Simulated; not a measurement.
# Bands of AgCl along high-symmetry lines by LDA, PBEsol and PBE

Chlorargyrite (AgCl), cubic, space group Fm3̄m (No. 225); a = 5.470 Å. The same cell and path were run with LDA, PBEsol and PBE. Each set has its zero at its own valence-band top.

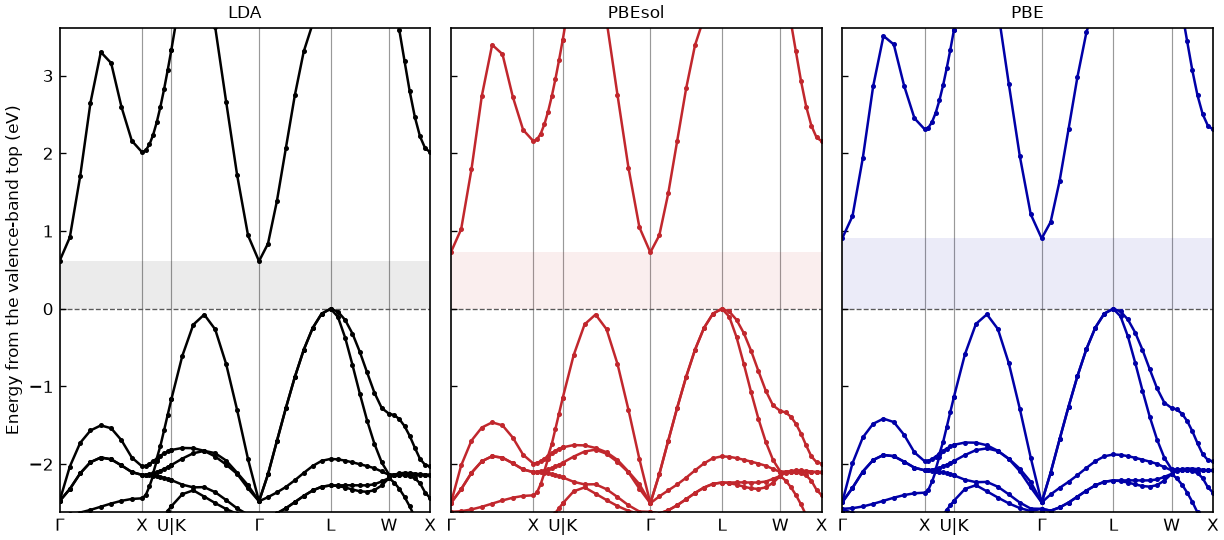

```
functional  gap on the path (eV)  smallest vertical gap (eV)  valence top  conduction bottom
       LDA                  0.61                        2.88            L                  Γ
    PBEsol                  0.72                        2.98            L                  Γ
       PBE                  0.91                        3.13            L                  Γ
```

PBE gives the widest gap on this path, 0.91 eV, and LDA the narrowest, 0.61 eV: 0.30 eV apart. Both band edges stay at the same points. The run leaves out spin–orbit coupling, which splits some of these bands by up to a few tenths of an eV.

Unless a measurement is named, the values are calculated.

What the underlying runs cost (AgCl, 2 atoms, k-mesh 8×8×8, cutoff 420 eV), all on 4 threads of Arm Neoverse V1, shared host:

| run | level | dense mesh | wall time |
| --- | --- | --- | --- |
| SCF | LDA | – | 0.96 s |
| SCF, dense-mesh levels and bands, from a saved state | LDA | 20×20×20 | 2.7 s |
| SCF | PBE | – | 0.79 s |
| SCF, dense-mesh levels and bands, from a saved state | PBE | 18×18×18 | 2.4 s |
| SCF | PBEsol | – | 0.83 s |
| SCF, dense-mesh levels and bands, from a saved state | PBEsol | 18×18×18 | 2.3 s |
